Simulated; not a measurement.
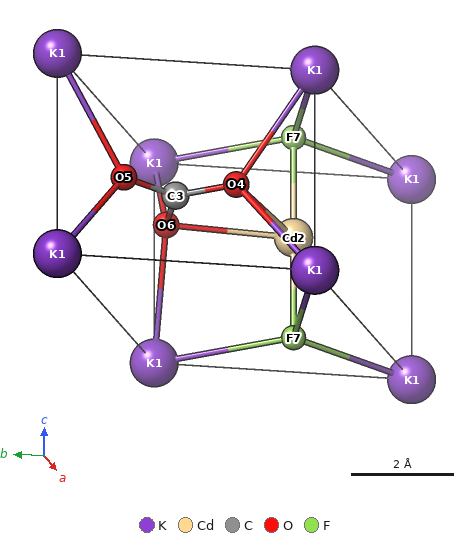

Fig. 1: The structure as given in the input (ball-and-stick view of the cell of the calculation, seen at an oblique angle; atoms are numbered from 1 in the order of the input).

## Field-gradient calculation, with input and output: KCdCO3F

KCdCO3F (7 atoms in the cell), computed with DFT, PBE, plane waves, PAW, no spin polarisation.

Figures and captions count atoms from 1; the log counts them from 0 in places.

## Output
```
band count auto-derived: 37 (N_el = 58.0; filled up to band 29; 36 by the electrons, moments and atoms)
Cd: output.efg is read without spin–orbit coupling, which moves field gradients at and beside such atoms by some per cent and up to a factor of two; PAW files take it under magnetization.noncollinear and magnetization.spin_orbit
Engine: dft, aarch64-unknown-linux-gnu
Pseudopotentials: kind: paw
Pseudopotential: K, paw, valence charge 9, recommended cutoff 420 eV (normal), K.paw
Pseudopotential: Cd, paw, valence charge 20, recommended cutoff 420 eV (normal), Cd.paw
Pseudopotential: C, paw, valence charge 4, recommended cutoff 420 eV (normal), C.paw
Pseudopotential: O, paw, valence charge 6, recommended cutoff 420 eV (normal), O.paw
Pseudopotential: F, paw, valence charge 7, recommended cutoff 420 eV (normal), F.paw
Functional definition: PBE
  parameter kappa = 0.804
  parameter beta = 0.06672455060314922
  exchange = pbe_x(kappa = kappa, mu = beta*pi^2/3)
  correlation = pbe_c(beta = beta)
davidson cushion auto → on  (no smearing: the cushion is to keep the highest requested band from converging to the state above it; pin scf.eigensolver.cushion to override)
Crystal: 7 atoms, lattice volume = 101.114 Å³
Basis set: ecut = 420 eV, 1977 PW (Γ), exchange–correlation on 72×72×60 points (8 copies of the dense FFT grid, shifted against one another)
Bands: 37, of which v1, the nominal top of the filled ones, is band 29 counted from 1 (28 counted from 0)
Symmetry: 12 space group operations
Space group: P-6m2 (ITA 187), of the structure as read, at distance tolerance 4.7e-5 Å
k-points: 15 of 125 (time reversal used)
Non-local potential: K, projectors of the file, l = 0: 3, l = 1: 2, l = 2: 2
Non-local potential: Cd, projectors of the file, l = 0: 3, l = 1: 2, l = 2: 2, l = 3: 1
Non-local potential: C, projectors of the file, l = 0: 2, l = 1: 2, l = 2: 1
Non-local potential: O, projectors of the file, l = 0: 2, l = 1: 2, l = 2: 1
Non-local potential: F, projectors of the file, l = 0: 2, l = 1: 2, l = 2: 1
PAW form: soft (Blöchl's): semilocal exchange-correlation on the pseudo side does not see the compensation charge
PAW one-centre angular grid: K, 110 points (default); XC on 64 Gauss nodes
PAW one-centre angular grid: Cd, 590 points (default); XC on 64 Gauss nodes
PAW one-centre angular grid: C, 110 points (default); XC on 64 Gauss nodes
PAW one-centre angular grid: O, 110 points (default); XC on 64 Gauss nodes
PAW one-centre angular grid: F, 110 points (default); XC on 64 Gauss nodes
Initial density: superposition of atomic densities (neutral atoms: chi_scale 0, normalization atom), corrected by the library's trained network
Initial wavefunctions: pseudopotential atomic-orbital guess
Functional: x = pbe(κ = 0.804, μ = 0.2195149727645171), c = pbe(β = 0.06672455060314922)
SCF iter   1: F=—  HF=-12555.831225 eV  |F-HF|=—  |Δ(HF+E_count)|=         —  Δρ=3.31e-3  dr2=8.92e-3  ethr=1.77e-3  ⟨swp⟩=10.1  Hψ=2733  notcnv=0
preconditioner: auto → Resta (q_TF=auto, 2.487 Å⁻¹)  ε∞=3.5  [insulator: Δε(μ)=1.907 eV  Ē_g=16.541 eV  n_scr=26 (ndim 8)  ℏωp=26.1 eV  f_vac=0.132  ε∞_Penn≈3.5]
SCF iter   2: F=—  HF=-12555.830965 eV  |F-HF|=—  |Δ(HF+E_count)|=   2.60e-4  Δρ=1.64e-3  dr2=1.61e-3  ethr=1.54e-5  ⟨swp⟩=4.5  Hψ=1598  notcnv=0  defer=1
SCF iter   3: F=—  HF=-12555.831043 eV  |F-HF|=—  |Δ(HF+E_count)|=   7.76e-5  Δρ=6.35e-4  dr2=5.44e-4  ethr=2.78e-6  ⟨swp⟩=3.1  Hψ=1384  notcnv=0
iter 4 solved again at ethr=7.62e-8 eV; its pass at ethr=9.37e-7 eV (dr2=4.42e-5 eV) is discarded
SCF iter   4: F=—  HF=-12555.831050 eV  |F-HF|=—  |Δ(HF+E_count)|=   7.55e-6  Δρ=1.83e-4  dr2=4.54e-5  ethr=7.62e-8  ⟨swp⟩=3.5  Hψ=2652  notcnv=0  defer=1
SCF iter   5: F=—  HF=-12555.830731 eV  |F-HF|=—  |Δ(HF+E_count)|=   3.19e-4  Δρ=9.70e-5  dr2=7.57e-6  ethr=7.62e-8  ⟨swp⟩=3.7  Hψ=1564  notcnv=0
SCF iter   6: F=—  HF=-12555.830731 eV  |F-HF|=—  |Δ(HF+E_count)|=   7.13e-8  Δρ=3.38e-5  dr2=9.93e-7  ethr=1.30e-8  ⟨swp⟩=3.1  Hψ=1621  notcnv=0
SCF iter   7: F=-12555.830732 eV  HF=-12555.830732 eV  |F-HF|=6.06e-9  |Δ(HF+E_count)|=   3.01e-7  Δρ=9.32e-6  dr2=8.90e-8  ethr=1.71e-9  ⟨swp⟩=3.7  Hψ=1536  notcnv=0
SCF 1 converged in 7 iterations: F = -12555.830732 eV  dr2 = 8.90e-8
  Residual-converged pass: ⟨swp⟩=3.0  Hψ=1428  notcnv=0  max |occ|·‖R‖ = 6.3e-6 eV (tolerance 6.7e-6 eV)  dr2=9.02e-8  dr2_onsite=7.00e-9  max |Δocc| = 0.0e0
  greatest PAW one-centre occupation: 1.000 electrons in one spin orbital (limit 2), on the Cd atom at site 1 (counted from 0), in its partial waves of l = 1
SCF converged after 7 iterations
Free energy (F): -12555.830732 eV
Harris-Foulkes:  -12555.830732 eV  (|F-HF|=6.06e-9)
Internal energy: -12555.830732 eV  (E = F + TS)
E sigma→0 (E₀):  -12555.830732 eV
Fermi energy:    4.986508 eV
--- Per-component energies (eV) ---
  E_band       = -714.351400
  E_kinetic    = 1582.857284
  E_local      = -6559.405669  (includes V_loc(G=0)·N_el)
  E_nonlocal   = 294.075798
  E_hartree    = 2775.326238
  E_xc         = -659.320184
  E_vxc        = -828.214478  (∫ρ·V_xc dr)
  E_paw        = -5642.581382  (= ΣΔE_a)
  E_vpaw       = -754.333036  (= ΣTr[D̂ρ^β])
  E_aug_tail   = 0.009411  (compensation charges beyond the density's cutoff)
  E_ewald      = -4346.792228
  E_smearing   = -0.000000  (= −TS)
  E_closure    = 0.000000  (closes the sum)
  Σ components = -12555.830732   (vs F -12555.830732, Δ=0.00e0)
--- Forces (eV/Å), atoms counted from 1 ---
  atom   1  K      0.00000000    -0.00000000     0.00000000
  atom   2  Cd     0.00000000     0.00000000     0.00000000
  atom   3  C     -0.00000000     0.00000000     0.00000000
  atom   4  O     -0.00000000     0.00527740     0.00000000
  atom   5  O      0.00457036    -0.00263870     0.00000000
  atom   6  O     -0.00457036    -0.00263870     0.00000000
  atom   7  F      0.00000000     0.00000000     0.00000000
  max |Σ_I F_I| component: 7.10e-17 eV/Å
--- Stress (GPa, compression-positive) ---
        0.436795       0.000000       0.000000
        0.000000       0.436795       0.000000
        0.000000       0.000000       1.363828
  P = ⅓ Tr σ = 0.7458 GPa (7.458 kbar)
--- PAW observables at the nuclei: V_zz in 10²¹ V/m², potentials from the cell's mean, atoms counted from 1 ---
  atom   1  K  V_zz =    -2.558370   η = 0.0000   by run symmetry: allowed   C_q = -3.7302 MHz
            electrostatic potential = -2066.114839 V   contact ρ = 34766.600502 e/Å³
  atom   2  Cd V_zz =    -3.969421   η = 0.0000   by run symmetry: allowed
            electrostatic potential = -7702.504409 V   contact ρ = 1035840.398167 e/Å³
  atom   3  C  V_zz =    +2.622027   η = 0.0000   by run symmetry: allowed
            electrostatic potential = -409.611760 V   contact ρ = 867.340754 e/Å³
  atom   4  O  V_zz =   +10.524912   η = 0.5192   by run symmetry: allowed   C_q = -6.5099 MHz
            electrostatic potential = -620.568109 V   contact ρ = 2157.528093 e/Å³
  atom   5  O  V_zz =   +10.524912   η = 0.5192   by run symmetry: allowed   C_q = -6.5099 MHz
            electrostatic potential = -620.568109 V   contact ρ = 2157.528093 e/Å³
  atom   6  O  V_zz =   +10.524912   η = 0.5192   by run symmetry: allowed   C_q = -6.5099 MHz
            electrostatic potential = -620.568109 V   contact ρ = 2157.528093 e/Å³
  atom   7  F  V_zz =   +10.759737   η = 0.0000   by run symmetry: allowed
            electrostatic potential = -737.157453 V   contact ρ = 3127.625455 e/Å³
--- Band table (eV; the first three rows and the last of 15) ---
  k-point 0: bands = ["-95.5656", "-56.6680", "-56.6680", "-56.6526", "-22.7202", "-16.8436", "-16.6766", "-13.4966", "-13.4966", "-6.2722", "-6.2722", "-6.2096", "-3.0547", "-1.5414", "-1.5414", "-1.5325", "-1.5325", "-1.1206", "-0.6882", "-0.6882", "-0.4727", "0.9526", "1.8438", "1.8438", "3.2454", "3.2454", "3.5606", "3.5606", "4.9824", "6.8192", "10.8617", "11.3204", "13.8728", "13.8728", "14.1034", "15.3628", "15.3628"]
  k-point 1: bands = ["-95.5656", "-56.6680", "-56.6680", "-56.6527", "-22.7175", "-16.8132", "-16.6834", "-13.4935", "-13.4935", "-6.2812", "-6.2758", "-6.2758", "-2.9237", "-1.7374", "-1.6002", "-1.6002", "-1.5374", "-1.5374", "-0.7046", "-0.7046", "-0.5182", "1.3897", "1.9752", "1.9752", "3.2063", "3.2063", "3.5833", "3.5833", "4.9838", "7.4082", "10.6731", "11.5746", "13.9740", "13.9740", "14.2911", "14.6856", "14.6856"]
  k-point 2: bands = ["-95.5656", "-56.6680", "-56.6680", "-56.6528", "-22.7131", "-16.7546", "-16.7033", "-13.4885", "-13.4885", "-6.3873", "-6.2816", "-6.2816", "-2.7555", "-2.3554", "-1.6886", "-1.6886", "-1.5457", "-1.5457", "-0.7312", "-0.7312", "-0.6683", "1.8231", "2.2075", "2.2075", "3.1185", "3.1185", "3.6195", "3.6195", "4.9865", "8.7211", "10.2953", "11.5080", "14.0780", "14.0780", "14.3162", "14.3162", "14.8340"]
  k-point 14: bands = ["-95.5656", "-56.6680", "-56.6680", "-56.6528", "-22.7105", "-16.7279", "-16.6706", "-13.6160", "-13.4970", "-6.3174", "-6.2705", "-6.2564", "-2.5031", "-2.1790", "-2.0505", "-1.8077", "-1.7140", "-1.6776", "-0.4481", "-0.3604", "-0.2457", "0.6041", "2.1512", "2.2689", "3.0916", "3.3853", "3.5424", "3.6280", "4.6593", "10.3594", "11.0155", "12.2465", "12.5208", "13.4996", "13.9027", "14.9160", "15.5020"]
--- Löwdin populations: 7 sites ---
  site symbol       q [e]
     0      K      8.2021
     1     Cd     18.4788
     2      C      3.3348
     3      O      6.6274
     4      O      6.6274
     5      O      6.6274
     6      F      7.7155
  spilling = 0.006667 (of n_electrons = 58.000000)
```

## File populations.tsv
```
# site	symbol	l	j	q
# orbitals = lowdin
# n_electrons = 58.000000
# spilling = 0.006667
0	K	0_3S	-	1.994318
0	K	0_4S	-	0.219482
0	K	1_3P	-	5.988317
1	Cd	0_4S	-	1.994533
1	Cd	0_5S	-	0.496899
1	Cd	1_4P	-	5.997716
1	Cd	2_4D	-	9.989640
2	C	0_2S	-	0.811097
2	C	1_2P	-	2.523687
3	O	0_2S	-	1.700195
3	O	1_2P	-	4.927188
4	O	0_2S	-	1.700195
4	O	1_2P	-	4.927188
5	O	0_2S	-	1.700195
5	O	1_2P	-	4.927188
6	F	0_2S	-	1.946295
6	F	1_2P	-	5.769177
```

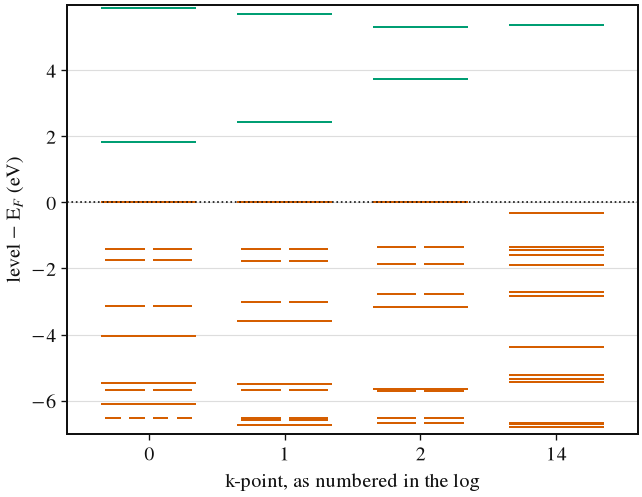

Fig. 2: Kohn–Sham levels near the Fermi level (dotted) at the few k-points that the log prints; levels within 0.02 eV of each other stand side by side. Among these points the highest filled and lowest empty levels are 1.83 eV apart, which is the gap on the mesh.

This output came from the following input.

## Input
```yaml
crystal:
  lattice:
    - [5.1324, 0.0, 0.0]
    - [-2.5662, 4.4447887824, 0.0]
    - [0.0, 0.0, 4.4324]
  atoms:
    - { symbol: K, position: [0.0, 0.0, 0.0] }
    - { symbol: Cd, position: [0.6666666667, 0.3333333333, 0.5] }
    - { symbol: C, position: [0.3333333333, 0.6666666667, 0.5] }
    - { symbol: O, position: [0.1879054407, 0.3758108815, 0.5] }
    - { symbol: O, position: [0.1879054407, 0.8120945593, 0.5] }
    - { symbol: O, position: [0.6241891185, 0.8120945593, 0.5] }
    - { symbol: F, position: [0.6666666667, 0.3333333333, 0.0] }
kpoints:
  mp_grid: { grid: [5, 5, 5] }
scf:
  occupations: { method: tetrahedron_uncorrected }
  lower_state_search: "off"
  eigensolver: { kind: davidson }
hamiltonian:
  xc: pbe
  pseudopotentials: { kind: paw }
output:
  forces: true
  stress: true
  populations: true
  efg:
    quadrupole_moments_barn: { K: 0.0603, O: -0.02558 }
    contact_densities: true
basis:
  precision: f64
```

Command:
```bash
dft run input.yaml --threads 1 --pin off --max-ram 3072MiB --backend cpu --events-out ev --progress --plain --runs-dir out
```

## Key numbers

```json
{"quantity": "outcome", "value": "converged"}
{"quantity": "space group (tolerance 0.01 Å)", "value": "P-6m2 (187)"}
{"quantity": "electrons treated", "value": "58"}
{"quantity": "free energy", "value": "−12555.8307 eV"}
{"quantity": "Fermi energy", "value": "4.987 eV"}
{"quantity": "gap on the k-point mesh", "value": "1.83 eV"}
{"quantity": "pressure", "value": "0.75 GPa"}
{"quantity": "field gradient V_zz (10²¹ V/m²)", "value": "K −2.56, Cd −3.97, C 2.62, O 10.52, O 10.52, O 10.52, F 10.76"}
{"quantity": "largest force (length of the vector)", "value": "0.005 eV/Å"}
{"quantity": "hardware", "value": "1 thread of Arm Neoverse V1, 24 GiB of memory available, shared host"}
{"quantity": "wall time", "value": "12 s"}
{"quantity": "peak memory", "value": "0.4 GiB"}
```

## Remarks

Settings chosen away from the usual ones: scf.occupations.width = null, scf.occupations.method = "tetrahedron_uncorrected", scf.lower_state_search = "off", scf.eigensolver.kind = "davidson", basis.precision = "f64". The source structure is a doubtful database entry. The program warns: the field gradients leave out spin–orbit coupling.
